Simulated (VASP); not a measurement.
# CdBr₂: electron bands, by element

Three layers of CdBr₂; a = 3.950 Å in the plane. An LDA calculation by VASP (a plane-wave cutoff of 300 eV and 9 × 9 × 1 k-points). The size of the dots shows how much of each state lies on each element, as shares of the weight projected on atoms.

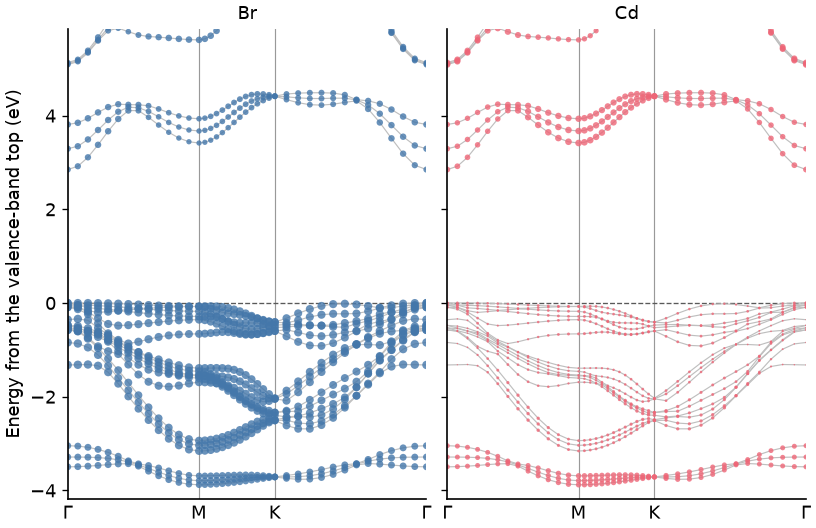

At the valence-band top, at Γ, 89 % of the weight lies on Br and 11 % on Cd. At the conduction-band bottom, at Γ, 53 % of the weight lies on Br and 47 % on Cd. Both band edges lie at Γ on this path. The smallest gap on the path, 2.85 eV, is a vertical one to within 0.01 eV. LDA as a rule gives too small a gap, so the measured one is probably larger. Spin–orbit coupling isn't included.

Measured cost: 56 s on 4 MPI ranks of Intel Xeon Platinum 8488C (Sapphire Rapids), shared host (VASP, SCF, bands and DOS, LDA, CdBr2, 9 atoms, k-mesh 9×9×1, cutoff 300 eV).
